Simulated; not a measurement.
## Ca: single-point calculation

- system: Ca (Im-3m, 1 atom in the cell)
- method: DFT, PBEsol, plane waves, PAW, no spin polarisation

The structure derives from an entry of the Crystallography Open Database. Figures and captions count atoms from 1; the log counts them from 0 in places.

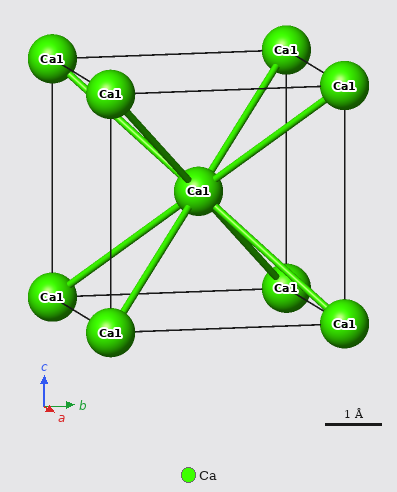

**Figure 1.** The structure (ball-and-stick view of the cell 2 times as large as that of the calculation, set on its symmetry axes, seen slightly off an axis; atoms are numbered from 1 in the order of the input).

## Results in brief

```tsv
quantity	value
outcome	converged
space group (tolerance 0.01 Å)	Im-3m (229)
electrons treated	10
free energy	−1793.7201 eV
Fermi energy	5.249 eV
gap on the k-point mesh	none (metallic)
pressure	−0.01 GPa
largest force (length of the vector)	under 0.001 eV/Å
hardware	4 threads of Intel Xeon @ 2.50GHz (Skylake/Cascade Lake), 16 GiB of memory available, shared host
wall time	20 s (CPU time 75 s)
peak memory	1.7 GiB
```

## Remarks

Settings chosen away from the usual ones: crystal.symmetry set to {"detect": false}; kpoints.mp_grid.grid set to [18, 18, 18] (from [14, 14, 14]); kpoints.mp_grid.shift set to [0.5, 0.5, 0.5].

## Input file
```yaml
crystal:
  lattice:
    - [-2.1615068665, 2.1615068665, 2.1615068665]
    - [2.1615068665, -2.1615068665, 2.1615068665]
    - [2.1615068665, 2.1615068665, -2.1615068665]
  atoms:
    - { symbol: Ca, position: [0.0, 0.0, 0.0] }
  symmetry: { detect: false }
basis:
  ecutwfc: 420
kpoints:
  mp_grid: { grid: [18, 18, 18], shift: [0.5, 0.5, 0.5] }
hamiltonian:
  xc: pbesol
scf:
  occupations: { method: gaussian, width: 0.1 }
output:
  forces: true
  eigenvalues: true
  stress: true
```

Launched with:
```bash
dft run input.yaml --threads 4 --pin off --max-ram 9216MiB --backend cpu --events-out ev --progress --plain --runs-dir out
```

## Log
```
Engine: dft, x86_64-unknown-linux-gnu
Pseudopotentials: kind: paw
Pseudopotential: Ca, paw, valence charge 10, recommended cutoff 420 eV (normal), Ca.paw
Functional definition: PBEsol
  exchange = pbesol_x
  correlation = pbesol_c
Crystal: 1 atoms, lattice volume = 40.395 Å³
Basis set: ecut = 420 eV, 791 PW (Γ), exchange–correlation on 54×54×54 points (8 copies of the dense FFT grid, shifted against one another)
Bands: 9, of which v1, the nominal top of the filled ones, is band 5 counted from 1 (4 counted from 0)
Symmetry: 1 space group operations
k-points: 2916 of 5832 (time reversal used)
Non-local potential: Ca, projectors of the file, l = 0: 3, l = 1: 2, l = 2: 2
PAW form: soft (Blöchl's): semilocal exchange-correlation on the pseudo side does not see the compensation charge
PAW frozen core: Ca, regenerated for the run's functional, and the local potential with it (the file was generated under x = pbe(κ = 0.804, μ = 0.2195149727645171), c = pbe(β = 0.06672455060314922))
PAW one-centre angular grid: Ca, 110 points (default); XC on 64 Gauss nodes
Initial density: superposition of atomic densities (neutral atoms: chi_scale 0, normalization atom), corrected by the library's trained network
Initial wavefunctions: pseudopotential atomic-orbital guess
Functional: x = pbesol(κ = 0.804, μ = 0.12345679012345678), c = pbesol(β = 0.046)
SCF iter   1: F=—  HF=-1793.720708 eV  |F-HF|=—  |Δ(HF+E_count)|=         —  Δρ=2.35e-3  dr2=1.81e-3  ethr=1.77e-3  ⟨swp⟩=6.1  Hψ=221228  notcnv=0
preconditioner: auto → Kerker (q_TF=auto, 2.162 Å⁻¹)  [metal: Δε(μ)=0.011 eV  Ē_g=3.661 eV  σ=0.100 eV  W_gap=0.06  n_scr=12 (ndim 8)  ℏωp=8.3 eV  f_vac=0.000  D(μ)=1.70/eV (n_scr^D=12)]
SCF iter   2: F=—  HF=-1793.720150 eV  |F-HF|=—  |Δ(HF+E_count)|=   5.59e-4  Δρ=1.07e-3  dr2=3.70e-4  ethr=1.81e-5  ⟨swp⟩=2.2  Hψ=61904  notcnv=0
SCF iter   3: F=—  HF=-1793.720064 eV  |F-HF|=—  |Δ(HF+E_count)|=   8.54e-5  Δρ=2.17e-4  dr2=1.35e-5  ethr=3.70e-6  ⟨swp⟩=2.8  Hψ=43428  notcnv=0
SCF iter   4: F=—  HF=-1793.720065 eV  |F-HF|=—  |Δ(HF+E_count)|=   9.40e-7  Δρ=3.56e-5  dr2=3.12e-7  ethr=1.35e-7  ⟨swp⟩=2.2  Hψ=40975  notcnv=0
iter 5 did not close the SCF: its close was put off for the readings that it lacked (scf_convergence_deferred on its scf_iter line)
SCF iter   5: F=-1793.720065 eV  HF=-1793.720065 eV  |F-HF|=8.56e-9  |Δ(HF+E_count)|=   8.89e-9  Δρ=7.71e-6  dr2=3.26e-8  ethr=3.12e-9  ⟨swp⟩=2.0  Hψ=40001  notcnv=0
SCF iter   6: F=-1793.720065 eV  HF=-1793.720065 eV  |F-HF|=5.02e-10  |Δ(HF+E_count)|=   2.09e-9  Δρ=2.04e-6  dr2=1.96e-9  ethr=3.26e-10  ⟨swp⟩=2.0  Hψ=89040  notcnv=0
SCF 1 converged in 6 iterations: F = -1793.720065 eV  dr2 = 1.96e-9
  greatest PAW one-centre occupation: 0.996 electrons in one spin orbital (limit 2), on the Ca atom at site 0 (counted from 0), in its partial waves of l = 0
SCF converged after 6 iterations
Free energy (F): -1793.720065 eV
Harris-Foulkes:  -1793.720065 eV  (|F-HF|=5.02e-10)
Internal energy: -1793.711606 eV  (E = F + TS)
E sigma→0 (E₀):  -1793.715835 eV
Entropy (-TS):   -0.008459 eV (-8.459 meV/atom)
Fermi energy:    5.248607 eV
--- Per-component energies (eV) ---
  E_band       = -171.058335
  E_kinetic    = 275.636400
  E_local      = -835.781784  (includes V_loc(G=0)·N_el)
  E_nonlocal   = 64.741456
  E_hartree    = 278.738736
  E_xc         = -134.335527
  E_vxc        = -168.317080  (∫ρ·V_xc dr)
  E_paw        = -836.728530  (= ΣΔE_a)
  E_vpaw       = -64.815815  (= ΣTr[D̂ρ^β])
  E_aug_tail   = -0.000006  (compensation charges beyond the density's cutoff)
  E_ewald      = -606.101145
  E_core_change = 0.118794  (= ΣΔE_core)
  E_smearing   = -0.008459  (= −TS)
  E_closure    = -0.000000  (closes the sum)
  Σ components = -1793.720065   (vs F -1793.720065, Δ=0.00e0)
--- Forces (eV/Å), atoms counted from 1 ---
  atom   1  Ca     0.00000001     0.00000002     0.00000000
  max |Σ_I F_I| component: 2.17e-8 eV/Å
--- Stress (GPa, compression-positive) ---
       -0.010816      -0.000000      -0.000000
       -0.000000      -0.010815       0.000001
       -0.000000       0.000001      -0.010814
  P = ⅓ Tr σ = -0.0108 GPa (-0.108 kbar)
--- Band table (eV; the first three rows and the last of 2916) ---
  k-point 0: bands = ["-36.5538", "-17.5495", "-17.5419", "-17.5419", "1.1644", "7.5275", "7.5275", "7.6537", "8.6600"]
  k-point 1: bands = ["-36.5522", "-17.5645", "-17.5462", "-17.5419", "1.3364", "7.4165", "7.4370", "7.7926", "8.5609"]
  k-point 2: bands = ["-36.5498", "-17.5866", "-17.5538", "-17.5419", "1.6167", "7.2498", "7.2592", "8.0087", "8.4902"]
  k-point 2915: bands = ["-36.5365", "-17.7021", "-17.5958", "-17.5422", "4.0480", "5.4670", "6.5697", "8.6163", "8.9679"]
```

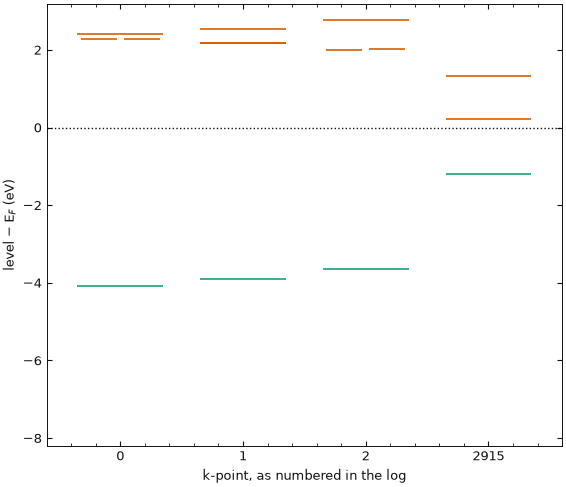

**Figure 2.** Kohn–Sham levels near the Fermi level (dotted) at the few k-points that the log prints; levels within 0.02 eV of each other stand side by side. The system is metallic on the full mesh.
